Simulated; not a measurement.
**Two runs on Ta2O5**

System: Ta2O5 (7 atoms in the cell).
Method of run 1: DFT PBEsol, scalar-relativistic, plane waves, PAW, no spin polarisation.

The structure derives from a Materials Project entry. Text and figures count atoms from 1; the logs count them from 0 in places.

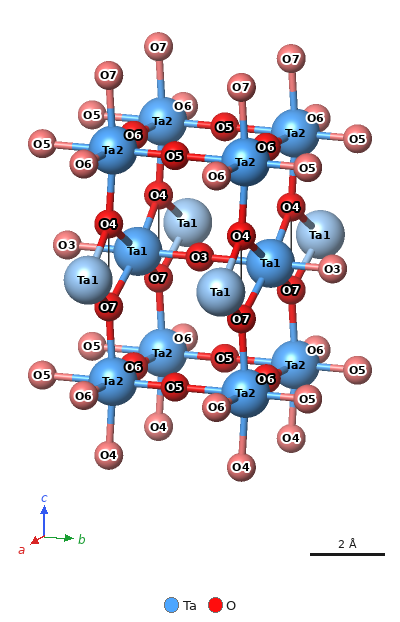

Fig. 1: The input geometry (ball-and-stick view of the cell of the calculation, seen slightly off an axis; neighbours outside the cell are drawn fainter; atoms are numbered from 1 in the order of the input). An atom can appear more than once, as a periodic image.

## The input, run 1
```yaml
crystal:
  lattice:
    - [3.6699850995, 0.0, 0.0]
    - [0.0, 3.8590866788, 0.0]
    - [0.0, 0.0, 6.4334824007]
  atoms:
    - { symbol: Ta, position: [0.5, 0.0323910838, 0.5] }
    - { symbol: Ta, position: [0.0, 0.0323910838, 0.0] }
    - { symbol: O, position: [0.5, 0.5, 0.5] }
    - { symbol: O, position: [0.0, 0.0, 0.6792500371] }
    - { symbol: O, position: [0.0, 0.5, 0.0] }
    - { symbol: O, position: [0.5, 0.0, 0.0] }
    - { symbol: O, position: [0.0, 0.0, 0.3207499629] }
basis:
  ecutwfc: 420
kpoints:
  mp_grid: { grid: [10, 10, 6] }
hamiltonian:
  xc: pbesol
scf:
  occupations: { method: gaussian, width: 0.03 }
output:
  forces: true
  stress: true
  eigenvalues: true
```

Command:
```bash
dft run input.yaml --threads 2 --pin off --max-ram 5120MiB --backend cpu --events-out ev --progress --plain --runs-dir out
```

Hardware: 2 threads of Intel Xeon (Granite Rapids), 32 GiB of memory available, shared host.

## Output, shortened to warnings, some set-up lines, iterations and results (run 1)
```
Basis set: ecut = 420 eV, 1773 PW (Γ), exchange–correlation on 50×54×90 points (8 copies of the dense FFT grid, shifted against one another)
Symmetry: 4 space group operations
k-points: 144 of 600 (time reversal used)
Initial density: superposition of atomic densities (neutral atoms: chi_scale 0, normalization atom), corrected by the library's trained network
[...]
SCF iter   1: F=—  HF=-22422.306622 eV  |F-HF|=—  |Δ(HF+E_count)|=         —  Δρ=1.49e-2  dr2=1.55e-1  ethr=1.77e-3  ⟨swp⟩=6.0  Hψ=20976  notcnv=0  defer=1
SCF iter   2: F=—  HF=-22422.273778 eV  |F-HF|=—  |Δ(HF+E_count)|=   3.28e-2  Δρ=4.50e-3  dr2=2.28e-2  ethr=2.77e-4  ⟨swp⟩=2.0  Hψ=9039  notcnv=0  defer=311
SCF iter   3: F=—  HF=-22422.270476 eV  |F-HF|=—  |Δ(HF+E_count)|=   3.30e-3  Δρ=2.51e-3  dr2=6.56e-3  ethr=4.07e-5  ⟨swp⟩=2.0  Hψ=7378  notcnv=0  defer=167
SCF iter   4: F=—  HF=-22422.269654 eV  |F-HF|=—  |Δ(HF+E_count)|=   8.22e-4  Δρ=1.15e-3  dr2=1.30e-3  ethr=1.17e-5  ⟨swp⟩=2.1  Hψ=6984  notcnv=0  defer=167
SCF iter   5: F=—  HF=-22422.269464 eV  |F-HF|=—  |Δ(HF+E_count)|=   1.90e-4  Δρ=3.19e-4  dr2=1.34e-4  ethr=2.33e-6  ⟨swp⟩=2.0  Hψ=7330  notcnv=0  defer=167
SCF iter   6: F=—  HF=-22422.269474 eV  |F-HF|=—  |Δ(HF+E_count)|=   1.04e-5  Δρ=1.10e-4  dr2=1.39e-5  ethr=2.40e-7  ⟨swp⟩=2.0  Hψ=7262  notcnv=0  defer=167
SCF iter   7: F=—  HF=-22422.269997 eV  |F-HF|=—  |Δ(HF+E_count)|=   5.23e-4  Δρ=1.01e-4  dr2=7.87e-6  ethr=2.48e-8  ⟨swp⟩=2.1  Hψ=8131  notcnv=0  defer=167
SCF iter   8: F=—  HF=-22422.269996 eV  |F-HF|=—  |Δ(HF+E_count)|=   4.72e-7  Δρ=1.76e-5  dr2=2.44e-7  ethr=1.40e-8  ⟨swp⟩=2.0  Hψ=7290  notcnv=0  defer=167
SCF iter   9: F=-22422.269996 eV  HF=-22422.269996 eV  |F-HF|=2.08e-8  |Δ(HF+E_count)|=   3.16e-7  Δρ=4.39e-6  dr2=1.84e-8  ethr=1.79e-10  ⟨swp⟩=8.2  Hψ=18791  notcnv=0
SCF 1 converged in 9 iterations: F = -22422.269996 eV  dr2 = 1.84e-8
SCF converged after 9 iterations
Free energy (F): -22422.269996 eV
Harris-Foulkes:  -22422.269996 eV  (|F-HF|=2.08e-8)
Internal energy: -22422.269996 eV  (E = F + TS)
E sigma→0 (E₀):  -22422.269996 eV
Fermi energy:    8.959972 eV
--- Per-component energies (eV) ---
  E_band       = -496.558091
  E_kinetic    = 1598.305845
  E_local      = -3797.907075  (includes V_loc(G=0)·N_el)
  E_nonlocal   = 275.999728
  E_hartree    = 1352.896063
  E_xc         = -793.710566
  E_vxc        = -868.907543  (∫ρ·V_xc dr)
  E_paw        = -17307.785191  (= ΣΔE_a)
  E_vpaw       = -409.858724  (= ΣTr[D̂ρ^β])
  E_aug_tail   = 0.012874  (compensation charges beyond the density's cutoff)
  E_ewald      = -3750.685405
  E_core_change = 0.603732  (= ΣΔE_core)
  E_smearing   = -0.000000  (= −TS)
  E_closure    = 0.000000  (closes the sum)
  Σ components = -22422.269996   (vs F -22422.269996, Δ=0.00e0)
--- Forces (eV/Å), atoms counted from 1 ---
  atom   1  Ta    -0.00000000    -1.03050519    -0.00000000
  atom   2  Ta    -0.00000000    -0.40971871    -0.00000000
  atom   3  O     -0.00000000     0.65280564    -0.00000000
  atom   4  O     -0.00000000     0.14370144     0.03599031
  atom   5  O     -0.00000000     1.26476418    -0.00000000
  atom   6  O     -0.00000000    -0.76475634     0.00000000
  atom   7  O      0.00000000     0.14370144    -0.03599031
  max |Σ_I F_I| component: 7.53e-6 eV/Å
--- Stress (GPa, compression-positive) ---
       -1.613615       0.000000       0.000000
        0.000000       9.133888       0.000000
        0.000000       0.000000      -0.387732
  P = ⅓ Tr σ = 2.3775 GPa (23.775 kbar)
```

For run 2 the input was changed thus:
```diff
-    - { symbol: Ta, position: [0.5, 0.0323910838, 0.5] }
-    - { symbol: Ta, position: [0.0, 0.0323910838, 0.0] }
+    - { symbol: Ta, position: [0.5, 0.0161955419, 0.5] }
+    - { symbol: Ta, position: [0.0, 0.0161955419, 0.0] }
```

Predict how the results change.

With the same functional and potentials, run 2 lies 5.6 meV per atom lower. The gap on the mesh goes from 0.63 to 0.44 eV. The pressure goes from 2.38 to 0.57 GPa. The largest force goes from 1.265 to 0.444 eV/Å. The number of SCF iterations is the same.

## Output, shortened to warnings, some set-up lines, iterations and results (run 2)
```
Basis set: ecut = 420 eV, 1773 PW (Γ), exchange–correlation on 50×54×90 points (8 copies of the dense FFT grid, shifted against one another)
Symmetry: 4 space group operations
k-points: 144 of 600 (time reversal used)
Initial density: superposition of atomic densities (neutral atoms: chi_scale 0, normalization atom), corrected by the library's trained network
[...]
SCF iter   1: F=—  HF=-22422.347323 eV  |F-HF|=—  |Δ(HF+E_count)|=         —  Δρ=1.51e-2  dr2=1.60e-1  ethr=1.77e-3  ⟨swp⟩=6.0  Hψ=20927  notcnv=0
SCF iter   2: F=—  HF=-22422.313430 eV  |F-HF|=—  |Δ(HF+E_count)|=   3.39e-2  Δρ=4.58e-3  dr2=2.33e-2  ethr=2.85e-4  ⟨swp⟩=2.0  Hψ=9112  notcnv=0  defer=296
SCF iter   3: F=—  HF=-22422.309996 eV  |F-HF|=—  |Δ(HF+E_count)|=   3.43e-3  Δρ=2.51e-3  dr2=6.55e-3  ethr=4.16e-5  ⟨swp⟩=2.0  Hψ=7363  notcnv=0  defer=152
SCF iter   4: F=—  HF=-22422.309120 eV  |F-HF|=—  |Δ(HF+E_count)|=   8.76e-4  Δρ=1.09e-3  dr2=1.13e-3  ethr=1.17e-5  ⟨swp⟩=2.1  Hψ=7123  notcnv=0  defer=152
SCF iter   5: F=—  HF=-22422.308970 eV  |F-HF|=—  |Δ(HF+E_count)|=   1.50e-4  Δρ=3.28e-4  dr2=1.32e-4  ethr=2.02e-6  ⟨swp⟩=2.0  Hψ=7404  notcnv=0  defer=152
SCF iter   6: F=—  HF=-22422.308985 eV  |F-HF|=—  |Δ(HF+E_count)|=   1.45e-5  Δρ=1.12e-4  dr2=1.41e-5  ethr=2.35e-7  ⟨swp⟩=2.0  Hψ=7258  notcnv=0  defer=152
SCF iter   7: F=—  HF=-22422.309225 eV  |F-HF|=—  |Δ(HF+E_count)|=   2.40e-4  Δρ=1.02e-4  dr2=8.05e-6  ethr=2.52e-8  ⟨swp⟩=2.1  Hψ=8179  notcnv=0  defer=152
SCF iter   8: F=—  HF=-22422.309224 eV  |F-HF|=—  |Δ(HF+E_count)|=   3.78e-7  Δρ=1.76e-5  dr2=2.37e-7  ethr=1.44e-8  ⟨swp⟩=2.0  Hψ=7305  notcnv=0  defer=152
SCF iter   9: F=-22422.309225 eV  HF=-22422.309225 eV  |F-HF|=1.61e-8  |Δ(HF+E_count)|=   3.19e-7  Δρ=5.31e-6  dr2=2.59e-8  ethr=1.79e-10  ⟨swp⟩=7.8  Hψ=18467  notcnv=0
SCF 1 converged in 9 iterations: F = -22422.309225 eV  dr2 = 2.59e-8
SCF converged after 9 iterations
Free energy (F): -22422.309225 eV
Harris-Foulkes:  -22422.309225 eV  (|F-HF|=1.61e-8)
Internal energy: -22422.309225 eV  (E = F + TS)
E sigma→0 (E₀):  -22422.309225 eV
Fermi energy:    8.938575 eV
--- Per-component energies (eV) ---
  E_band       = -497.316875
  E_kinetic    = 1596.975767
  E_local      = -3787.708767  (includes V_loc(G=0)·N_el)
  E_nonlocal   = 275.195491
  E_hartree    = 1348.054101
  E_xc         = -793.464808
  E_vxc        = -868.608806  (∫ρ·V_xc dr)
  E_paw        = -17307.324501  (= ΣΔE_a)
  E_vpaw       = -409.295825  (= ΣTr[D̂ρ^β])
  E_aug_tail   = 0.012830  (compensation charges beyond the density's cutoff)
  E_ewald      = -3754.653069
  E_core_change = 0.603732  (= ΣΔE_core)
  E_smearing   = -0.000000  (= −TS)
  E_closure    = 0.000000  (closes the sum)
  Σ components = -22422.309225   (vs F -22422.309225, Δ=0.00e0)
--- Forces (eV/Å), atoms counted from 1 ---
  atom   1  Ta    -0.00000000    -0.23068395    -0.00000000
  atom   2  Ta    -0.00000000     0.13316035    -0.00000000
  atom   3  O     -0.00000000     0.06887500    -0.00000000
  atom   4  O     -0.00000000     0.04792735     0.00923588
  atom   5  O     -0.00000000     0.37708476    -0.00000000
  atom   6  O     -0.00000000    -0.44430824     0.00000000
  atom   7  O      0.00000000     0.04792735    -0.00923588
  max |Σ_I F_I| component: 1.74e-5 eV/Å
--- Stress (GPa, compression-positive) ---
       -0.441410       0.000000       0.000000
        0.000000       2.255239       0.000000
        0.000000       0.000000      -0.111773
  P = ⅓ Tr σ = 0.5674 GPa (5.674 kbar)
```

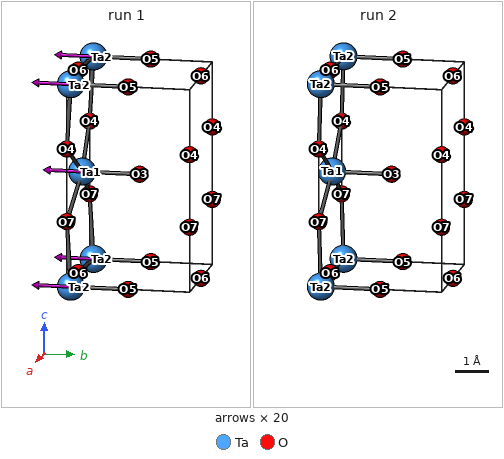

Fig. 2: The two input geometries at one scale (ball-and-stick view of the cell of the calculation, seen slightly off an axis). The pink arrows on the first give the shifts of the atoms relative to the cell, magnified 20 times. The largest moves, 0.063 Å, are those of Ta1 and Ta2. O stays in place. The cell doesn't change. Among the contacts that change: Ta1–O3 2.055 → 1.992 Å.

## The two runs side by side

| quantity | run 1 | run 2 |
| --- | --- | --- |
| outcome | converged | converged |
| free energy per atom (eV) | −3203.1814 | −3203.1870 |
| gap on the mesh (eV) | 0.63 | 0.44 |
| pressure (GPa) | 2.38 | 0.57 |
| largest force (eV/Å) | 1.265 | 0.444 |
| SCF iterations | 9 | 9 |
| irreducible k-points | 144 | 144 |
| plane waves at Γ | 1773 | 1773 |
| wall time (shared host) | 10 s | 11 s |

For both runs: Spin–orbit coupling is left out, which matters for Ta.
